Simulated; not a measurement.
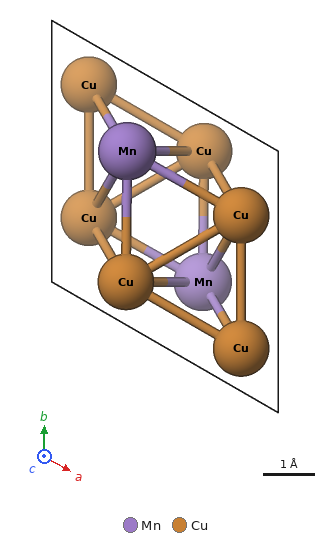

*The structure (ball-and-stick view of the cell of the calculation, along the c axis). An atom can appear more than once, as a periodic image.*

# Band-structure calculation of MnCu3

- system: MnCu3 (8 atoms in the cell)
- method: DFT r2SCAN, scalar-relativistic, plane waves, PAW, spin-polarised

The structure derives from a Materials Project entry. Figures and captions count atoms from 1; the log counts them from 0 in places.

### Input file
```yaml
crystal:
  lattice:
    - [5.1890663526, 0.0, 0.0]
    - [-2.5945331763, 4.4938632833, 0.0]
    - [0.0, 0.0, 4.2330687597]
  atoms:
    - { symbol: Mn, position: [0.3333333333, 0.6666666667, 0.75], spin: 4.33 }
    - { symbol: Mn, position: [0.6666666667, 0.3333333333, 0.25], spin: 4.33 }
    - { symbol: Cu, position: [0.6727860448, 0.8363930224, 0.25] }
    - { symbol: Cu, position: [0.1636069776, 0.3272139552, 0.25] }
    - { symbol: Cu, position: [0.3272139552, 0.1636069776, 0.75] }
    - { symbol: Cu, position: [0.8363930224, 0.1636069776, 0.75] }
    - { symbol: Cu, position: [0.8363930224, 0.6727860448, 0.75] }
    - { symbol: Cu, position: [0.1636069776, 0.8363930224, 0.25] }
basis:
  ecutwfc: 500
kpoints:
  mp_grid: { grid: [12, 12, 8] }
  band_path:
    path:
      - [[0.0, 0.0, 0.0], [0.5, 0.0, 0.0], [0.33333333, 0.33333333, 0.0], [0.0, 0.0, 0.0], [0.0, 0.0, 0.5], [0.5, 0.0, 0.5], [0.33333333, 0.33333333, 0.5], [0.0, 0.0, 0.5]]
      - [[0.5, 0.0, 0.5], [0.5, 0.0, 0.0]]
      - [[0.33333333, 0.33333333, 0.5], [0.33333333, 0.33333333, 0.0]]
    npoints: 14
hamiltonian:
  xc: r2scan
scf:
  occupations: { method: gaussian, width: 0.1 }
  n_extra_bands: 20
output:
  forces: true
  stress: true
  eigenvalues: true
  populations: true
  dos: { projected: true, de: 0.02, nscf_kmesh: { grid: [18, 18, 12] } }
  bader: true
  write_density: true
  write_potential: true
  elf: true
  volumetric_format: npy
magnetization:
  spin_polarized: true
checkpoint:
  read: start.run
  write: ck
  compress: false
  write_wavefunctions: false
  write_every: 100000
```

Hardware: 2 threads of Intel Xeon (Granite Rapids), 32 GiB of memory available, shared host.

Run as:
```bash
dft run input.yaml --threads 2 --pin off --max-ram 5120MiB --backend cpu --events-out ev --progress --plain --runs-dir out
```

### Output
```
Warning: checkpoint.read: spin seed differs: saved b944d9f5eb5d…, current 9d16800f2776…; the loaded state replaces the seed-built initial guess (but the starting_ns of a DFT+U solve that opens without the state's occupation matrices), so the run may converge into the producing seed's basin, or, where the symmetry group that follows from this deck's starting moments and starting_ns does not hold the saved magnetisation, lose that magnetisation at its first build. Where atoms have moved since the state was saved, this difference can also decide whether moments are moved with them. A self-consistent run of this deck without the state starts from its starting moments and, under a DFT+U term, its starting_ns
scf.n_extra_bands = 20 over 72 filled bands (N_el = 144.0): the run solves 92 bands
Engine: dft, x86_64-unknown-linux-gnu
Pseudopotentials: kind: paw
Pseudopotential: Mn, paw, valence charge 15, recommended cutoff 500 eV (meta_gga), Mn.paw
Pseudopotential: Cu, paw, valence charge 19, recommended cutoff 500 eV (meta_gga), Cu.paw
Functional definition: r2SCAN
  parameter k0 = 0.174
  parameter k1 = 0.065
  parameter a1 = 4.9479
  exchange = r2scan_x(k0 = k0, k1 = k1, a1 = a1)
  correlation = r2scan_c
Crystal: 8 atoms, lattice volume = 98.711 Å³
Basis set: ecut = 500 eV, 2487 PW (Γ), exchange–correlation on 160×160×128 points (64 copies of the dense FFT grid, shifted against one another)
Bands: 92, of which v1, the nominal top of the filled ones, is band 72 counted from 1 (71 counted from 0)
Symmetry: 24 space group operations
Space group: P63/mmc (ITA 194), of the structure as read, at distance tolerance 4.6e-5 Å
Magnetic group: BNS 194.263 (UNI 1493), of the structure as read, at distance tolerance 4.6e-5 Å
k-points: 95 of 1152
Non-local potential: Mn, projectors of the file, l = 0: 3, l = 1: 2, l = 2: 3, l = 3: 1
Non-local potential: Cu, projectors of the file, l = 0: 3, l = 1: 2, l = 2: 3, l = 3: 1
PAW form: soft (Blöchl's): semilocal exchange-correlation on the pseudo side does not see the compensation charge
PAW frozen core: Mn, regenerated for the run's functional (the file was generated under x = pbe(κ = 0.804, μ = 0.2195149727645171), c = pbe(β = 0.06672455060314922))
PAW frozen core: Cu, regenerated for the run's functional (the file was generated under x = pbe(κ = 0.804, μ = 0.2195149727645171), c = pbe(β = 0.06672455060314922))
PAW one-centre angular grid: Mn, 590 points (default); XC on 160 Gauss nodes
PAW one-centre angular grid: Cu, 590 points (default); XC on 160 Gauss nodes
Initial density: read from a saved state, or passed on in memory by an earlier SCF of this step, an earlier step, the calling program or the single point that the run made first
Stability of the state it starts from, as read at its close in the collinear treatment: not read, because the mixer in use, unlike msr1, does not test its closes by its own steps (another_mixer); its run was given moments
Starting moments: Σ|m| = 8.66 μB on 2 of 8 sites; this step starts from the density that it was given
Initial wavefunctions: pseudopotential atomic-orbital guess
Functional: x = r2scan, c = r2scan; τ floored in thin density (d = 2e-4 eV/Å³)
iter 1 solved again at ethr=2.94e-9 eV; its pass at ethr=3.10e-3 eV (dr2=4.23e-6 eV) is discarded
SCF iter   1: F=—  HF=-47595.509268 eV  |F-HF|=—  |Δ(HF+E_count)|=         —  Δρ=2.69e-7 (↑2.29e-7 ↓2.69e-7)  dr2=9.41e-11  dr2_τ=6.89e-13  dr2_m=1.50e-11  M=8.464 μB ∫|m|=9.378 μB  β_m=1.20  ethr=2.94e-9  ⟨swp⟩=4.0  Hψ=116686  notcnv=0
preconditioner: auto → Kerker (q_TF=auto, 2.906 Å⁻¹)  [metal: Δε(μ)=0.003 eV  Ē_g=10.023 eV  σ=0.100 eV  W_gap=0.02  n_scr=44 (ndim 8)  ℏωp=33.4 eV  f_vac=0.000  D(μ)=2.98/eV (n_scr^D=20)]
spin=Collinear: Kerker preconditioning applied to the charge; magnetization (m = ρ↑ − ρ↓) channel mixes plain (no charge-response kernel on spin).
SCF iter   2: F=-47595.509268 eV  HF=-47595.509268 eV  |F-HF|=4.37e-11  |Δ(HF+E_count)|=   4.79e-7  Δρ=2.89e-7 (↑1.44e-7 ↓2.89e-7)  dr2=4.88e-11  dr2_τ=2.03e-12  dr2_m=2.83e-11  M=8.464 μB ∫|m|=9.378 μB  ethr=1.00e-12  ⟨swp⟩=9.9  Hψ=102956  notcnv=0
SCF 1 converged in 2 iterations: F = -47595.509268 eV  dr2 = 4.88e-11
  greatest PAW one-centre occupation: 1.003 electrons in one spin orbital (limit 2), on the Mn atom at site 1 (counted from 0), in its partial waves of l = 1
this state was not tested for a lower state beside it, because the mixer in use, unlike msr1, does not test its closes by its own steps (another_mixer; see scf.mixing.algorithm and scf.lower_state_search)
NSCF: frozen V_eff on 129 k-points
NSCF: frozen V_eff on 259 k-points
SCF converged after 2 iterations
Magnetization: 8.4636 μB (76.2318 up, 67.7682 down)
Absolute magnetization: 9.3941 μB (∫|ρ↑−ρ↓|, with the PAW one-centre terms)
Spin contamination: 0.5854 ħ² per cell (⟨S²⟩ above its minimum at these occupations)
Per-site moments (μB) at R_I (Å): [(3.9381572091870116, 1.070305049392485), (3.9381572091870107, 1.070305049392485), (0.08246923465296895, 1.0505972348649553), (0.08246923465296989, 1.0505972348649553), (0.08246923465296913, 1.0505972348649553), (0.08246923465296833, 1.050597234864955), (0.08246923465296957, 1.050597234864955), (0.082469234652968, 1.0505972348649553)]
Free energy (F): -47595.509268 eV
Harris-Foulkes:  -47595.509268 eV  (|F-HF|=4.37e-11)
Internal energy: -47595.494380 eV  (E = F + TS)
E sigma→0 (E₀):  -47595.501824 eV
Entropy (-TS):   -0.014888 eV (-1.861 meV/atom)
Fermi energy:    16.547277 eV
--- Per-component energies (eV) ---
  E_band       = -2833.929075
  E_kinetic    = 2398.208815
  E_local      = -28552.449210  (includes V_loc(G=0)·N_el)
  E_nonlocal   = 2859.169596
  E_hartree    = 12511.097168
  E_xc         = -720.721902
  E_vxc        = -1069.862695  (∫ρ·V_xc dr)
  E_paw        = -12686.727654  (= ΣΔE_a)
  E_vpaw       = -3567.816425  (= ΣTr[D̂ρ^β])
  E_aug_tail   = 0.000818  (compensation charges beyond the density's cutoff)
  E_vtau       = 76.624224  (kinetic-family band-sum trace: ∫τ·v_τ [+ j·A + Jᵃ·Aᵃ] dr)
  E_ewald      = -23401.699277
  E_core_change = -2.372734  (= ΣΔE_core)
  E_smearing   = -0.014888  (= −TS)
  E_closure    = -0.000000  (closes the sum)
  Σ components = -47595.509268   (vs F -47595.509268, Δ=0.00e0)
--- Forces (eV/Å), atoms counted from 1 ---
  atom   1  Mn     0.00000000    -0.00000000     0.00000000
  atom   2  Mn     0.00000000     0.00000000     0.00000000
  atom   3  Cu     0.00026773     0.00015457     0.00000000
  atom   4  Cu    -0.00000000    -0.00030915     0.00000000
  atom   5  Cu    -0.00026773    -0.00015457     0.00000000
  atom   6  Cu     0.00026773    -0.00015457     0.00000000
  atom   7  Cu     0.00000000     0.00030915     0.00000000
  atom   8  Cu    -0.00026773     0.00015457     0.00000000
  max |Σ_I F_I| component: 2.55e-17 eV/Å
--- Stress (GPa, compression-positive) ---
        0.000458       0.000000       0.000000
        0.000000       0.000458       0.000000
        0.000000       0.000000      -0.020908
  P = ⅓ Tr σ = -0.0067 GPa (-0.067 kbar)
--- Band table (eV; the first three rows and the last of 190) ---
  k-point 0 ↑: bands = ["-100.3186", "-100.3108", "-100.3108", "-100.3104", "-100.3068", "-100.3068", "-68.6406", "-68.6401", "-56.1706", "-56.1706", "-56.1622", "-56.1622", "-56.1517", "-56.1507", "-56.1460", "-56.1320", "-56.1282", "-56.1282", "-56.1281", "-56.0953", "-56.0953", "-56.0847", "-56.0806", "-56.0806", "-56.0776", "-56.0776", "-36.1429", "-36.1429", "-36.1392", "-36.1392", "-36.0573", "-36.0536", "6.8385", "10.8315", "11.0155", "11.0155", "11.2493", "11.2493", "11.4728", "11.4854", "11.4854", "11.4962", "11.8302", "12.8979", "12.8979", "12.9947", "13.0207", "13.0594", "13.0594", "13.0964", "13.0999", "13.0999", "13.1325", "13.1325", "13.2252", "13.2848", "13.2848", "13.3534", "13.3534", "13.3713", "13.5942", "13.5942", "14.3607", "14.4106", "14.4191", "14.4191", "14.4518", "14.5599", "14.5599", "14.6350", "14.6350", "14.6704", "14.6704", "15.3026", "16.2594", "16.2594", "16.5108", "17.8720", "17.8720", "18.3892", "20.4045", "24.0909", "24.0909", "24.5096", "24.5096", "24.6760", "25.1224", "27.1223", "27.2437", "27.2437", "27.2442", "27.2442"]
  k-point 1 ↑: bands = ["-100.3183", "-100.3108", "-100.3107", "-100.3107", "-100.3070", "-100.3070", "-68.6406", "-68.6401", "-56.1716", "-56.1716", "-56.1634", "-56.1634", "-56.1506", "-56.1498", "-56.1459", "-56.1312", "-56.1290", "-56.1256", "-56.1256", "-56.0956", "-56.0956", "-56.0868", "-56.0805", "-56.0805", "-56.0777", "-56.0777", "-36.1427", "-36.1427", "-36.1393", "-36.1393", "-36.0572", "-36.0538", "6.9843", "10.7700", "10.9127", "10.9127", "11.2577", "11.2577", "11.3901", "11.5083", "11.6748", "11.6748", "12.0237", "12.4995", "12.4995", "12.6114", "13.0009", "13.0352", "13.0352", "13.0400", "13.0400", "13.0404", "13.2536", "13.2536", "13.3582", "13.3582", "13.3782", "13.6606", "13.6606", "13.7292", "13.7292", "13.7898", "14.3275", "14.3834", "14.4126", "14.4126", "14.4488", "14.5137", "14.5137", "14.6109", "14.6109", "14.6667", "14.6687", "14.6687", "16.2059", "16.2059", "16.4354", "17.8276", "17.8276", "18.3097", "21.3653", "23.3552", "23.3552", "23.7131", "23.7131", "24.0163", "24.1380", "28.2649", "28.2649", "28.3047", "28.3047", "28.4159"]
  k-point 2 ↑: bands = ["-100.3174", "-100.3116", "-100.3102", "-100.3102", "-100.3074", "-100.3074", "-68.6406", "-68.6402", "-56.1735", "-56.1735", "-56.1665", "-56.1665", "-56.1480", "-56.1474", "-56.1457", "-56.1314", "-56.1280", "-56.1193", "-56.1193", "-56.0969", "-56.0969", "-56.0927", "-56.0802", "-56.0802", "-56.0780", "-56.0780", "-36.1423", "-36.1423", "-36.1397", "-36.1397", "-36.0571", "-36.0544", "7.4139", "10.5074", "10.8111", "10.8111", "11.2387", "11.2387", "11.2909", "11.5828", "11.9711", "11.9711", "12.1284", "12.1284", "12.2146", "12.2906", "12.9240", "12.9995", "12.9995", "13.1732", "13.1791", "13.1791", "13.1886", "13.1886", "13.4371", "13.4371", "13.4795", "13.6155", "13.8122", "13.8122", "14.1591", "14.2689", "14.2689", "14.3244", "14.3244", "14.3852", "14.4157", "14.4214", "14.4214", "14.4403", "14.6086", "14.6086", "14.6709", "14.6709", "16.1114", "16.1114", "16.2602", "17.6699", "17.6699", "18.0407", "22.2775", "22.2775", "22.5290", "22.5290", "22.7896", "22.9573", "23.6211", "29.8098", "30.0519", "30.0519", "30.3348", "30.3348"]
  k-point 94 ↓: bands = ["-100.1052", "-100.1052", "-100.1037", "-100.1037", "-100.1015", "-100.1015", "-63.0758", "-63.0758", "-55.9580", "-55.9580", "-55.9531", "-55.9531", "-55.9390", "-55.9390", "-55.9289", "-55.9289", "-55.9079", "-55.9079", "-55.9077", "-55.9077", "-55.9063", "-55.9063", "-55.9029", "-55.9029", "-55.8867", "-55.8867", "-30.5776", "-30.5776", "-30.5770", "-30.5770", "-30.5540", "-30.5540", "10.8844", "10.8844", "10.8854", "10.8854", "11.4579", "11.4579", "12.5035", "12.5035", "12.5110", "12.5110", "12.7101", "12.7101", "12.8095", "12.8095", "12.9981", "12.9981", "13.0661", "13.0661", "13.2351", "13.2351", "13.3976", "13.3976", "13.6254", "13.6254", "13.8277", "13.8277", "14.0538", "14.0538", "14.2871", "14.2871", "14.3165", "14.3165", "14.4996", "14.4996", "14.9729", "14.9729", "17.3570", "17.3570", "17.5374", "17.5374", "18.3985", "18.3985", "18.7308", "18.7308", "18.9004", "18.9004", "21.5667", "21.5667", "23.0591", "23.0591", "24.2710", "24.2710", "29.0705", "29.0705", "29.3481", "29.3481", "29.7322", "29.7322", "30.5175", "30.5175"]
--- Löwdin populations: 8 sites ---
  site symbol       q [e]    m [muB]
     0     Mn     14.5453     4.2134
     1     Mn     14.5453     4.2134
     2     Cu     18.8816     0.0459
     3     Cu     18.8816     0.0459
     4     Cu     18.8816     0.0459
     5     Cu     18.8816     0.0459
     6     Cu     18.8816     0.0459
     7     Cu     18.8816     0.0459
  spilling = 0.011250 (of n_electrons = 144.000000)
--- Bader charges: 8 sites ---
  site symbol  charge [e]  shift [e]    m [muB]
     0     Mn      0.7125     0.0003     4.0720
     1     Mn      0.7125     0.0003     4.0720
     2     Cu     -0.2375     0.0001     0.0533
     3     Cu     -0.2375     0.0001     0.0533
     4     Cu     -0.2375     0.0001     0.0533
     5     Cu     -0.2375     0.0001     0.0533
     6     Cu     -0.2375     0.0001     0.0533
     7     Cu     -0.2375     0.0001     0.0533
  estimated error of the sums over rays = 3.1e-4 e
```

### File bader_charges.tsv
```
# site	symbol	x_ang	y_ang	z_ang	partial_charge_e	electrons	volume_ang3	relative_density_drop	shared_charge_e	partial_wave_shift_e	spin_moment_mub
# quadrature_error_electrons = 3.1e-4
0	Mn	0.0000	2.9959	3.1748	0.71252	24.28748	11.24	-	0.71252	0.00031	4.07202
1	Mn	2.5945	1.4980	1.0583	0.71252	24.28748	11.24	-	0.71252	0.00031	4.07202
2	Cu	1.3211	3.7586	1.0583	-0.23751	29.23751	12.71	-	-0.23751	0.00010	0.05327
3	Cu	0.0000	1.4705	1.0583	-0.23751	29.23751	12.71	-	-0.23751	0.00010	0.05326
4	Cu	1.2735	0.7352	3.1748	-0.23751	29.23751	12.71	-	-0.23751	0.00010	0.05327
5	Cu	3.9156	0.7352	3.1748	-0.23750	29.23750	12.71	-	-0.23750	0.00010	0.05326
6	Cu	2.5945	3.0234	3.1748	-0.23751	29.23751	12.71	-	-0.23751	0.00010	0.05327
7	Cu	-1.3211	3.7586	1.0583	-0.23751	29.23751	12.71	-	-0.23751	0.00010	0.05326
```

### File populations.tsv
```
# site	symbol	l	j	q_up	q_dn
# orbitals = lowdin
# n_electrons = 144.000000
# spilling = 0.011250
0	Mn	0_3S	-	0.999370	0.999513
0	Mn	0_4S	-	0.513717	0.447829
0	Mn	1_3P	-	2.999246	2.999165
0	Mn	2_3D	-	4.867017	0.719415
1	Mn	0_3S	-	0.999370	0.999513
1	Mn	0_4S	-	0.513717	0.447829
1	Mn	1_3P	-	2.999246	2.999165
1	Mn	2_3D	-	4.867017	0.719415
2	Cu	0_3S	-	0.998119	0.998126
2	Cu	0_4S	-	0.537039	0.588163
2	Cu	1_3P	-	2.999500	2.999247
2	Cu	2_3D	-	4.929101	4.832291
3	Cu	0_3S	-	0.998119	0.998126
3	Cu	0_4S	-	0.537039	0.588163
3	Cu	1_3P	-	2.999500	2.999247
3	Cu	2_3D	-	4.929101	4.832291
4	Cu	0_3S	-	0.998119	0.998126
4	Cu	0_4S	-	0.537039	0.588163
4	Cu	1_3P	-	2.999500	2.999247
4	Cu	2_3D	-	4.929101	4.832291
5	Cu	0_3S	-	0.998119	0.998126
5	Cu	0_4S	-	0.537039	0.588163
5	Cu	1_3P	-	2.999500	2.999247
5	Cu	2_3D	-	4.929101	4.832291
6	Cu	0_3S	-	0.998119	0.998126
6	Cu	0_4S	-	0.537039	0.588163
6	Cu	1_3P	-	2.999500	2.999247
6	Cu	2_3D	-	4.929101	4.832291
7	Cu	0_3S	-	0.998119	0.998126
7	Cu	0_4S	-	0.537039	0.588163
7	Cu	1_3P	-	2.999500	2.999247
7	Cu	2_3D	-	4.929101	4.832291
```

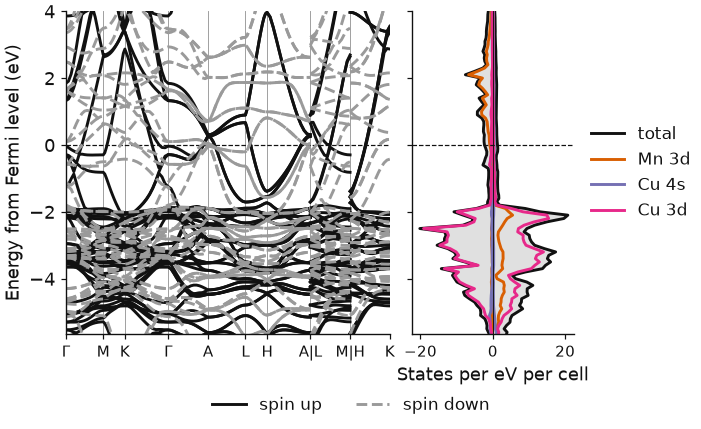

*Band structure along Γ–M–K–Γ–A–L–H–A|L–M|H–K and density of states (projected on Löwdin-orthogonalised atomic shells), with energies from the Fermi level.*

Bands cross the Fermi level: a metal at this level of theory.

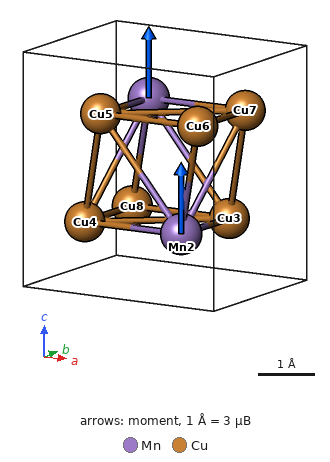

*Magnetic moments of the sites as blue arrows (ball-and-stick view of the cell of the calculation, seen slightly off an axis; atoms are numbered from 1 in the order of the input); small moments hardly show. The run is collinear, so the axis drawn is arbitrary.*

Site moments: Mn1, Mn2 (3.94 μB); all 6 Cu atoms (0.08 μB). They are counted near the atoms and needn't add up to the moment of the cell.

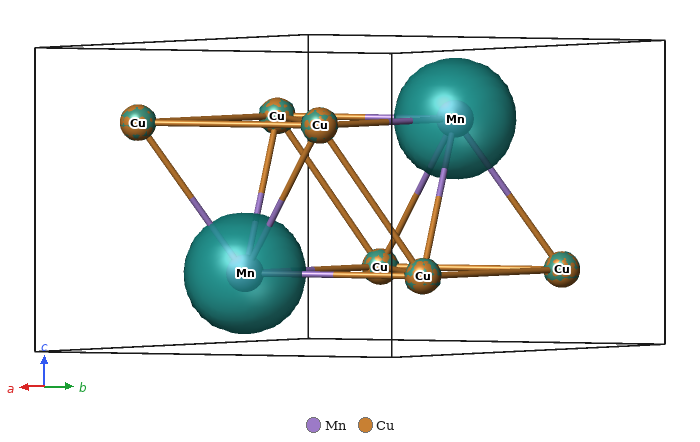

*Isosurfaces of the spin density (up minus down) at +0.3 (teal) and −0.3 e/Å³ (pink), seen at an oblique angle. Sticks mark near contacts. The outline is the cell set on symmetry axes.*

The cell of the calculation (8 atoms) carries 8.5 μB net. Only one sign reaches the isovalue. The fields are those of the smooth PAW valence density.

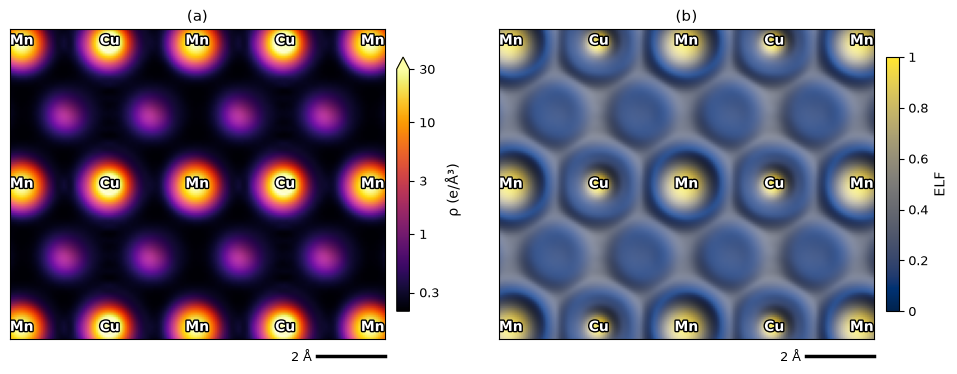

*(a) valence pseudo-density; (b) ELF on the (010) plane of the conventional cell.*

The section cuts through Mn and Cu sites. Mn–Cu (2.59 Å): ρ is about 0.26 e/Å³ halfway; the ELF is about 0.25 at the midpoint; no shared electron pair. Away from the nuclei the density in this plane falls to 0.2 e/Å³ at its lowest. The strong features right at Mn and Cu lie inside the PAW spheres (semicore, d or f shells) and say nothing about bonding.

### Summary

| quantity | value |
| --- | --- |
| outcome | converged |
| space group (tolerance 0.01 Å) | P6₃/mmc (194) |
| electrons treated | 144 |
| free energy | −47595.5093 eV |
| Fermi energy | 16.547 eV |
| gap on the k-point mesh | none (metallic) |
| net moment of the cell | 8.46 μB |
| integrated absolute moment | 9.39 μB |
| pressure | −0.01 GPa |
| largest force (length of the vector) | under 0.001 eV/Å |
| wall time | 2.6 min (CPU time 5.1 min) |
| peak memory | 2.7 GiB |

The electronic state found may not be the lowest one. The program warns: the state was not tested for a lower one.
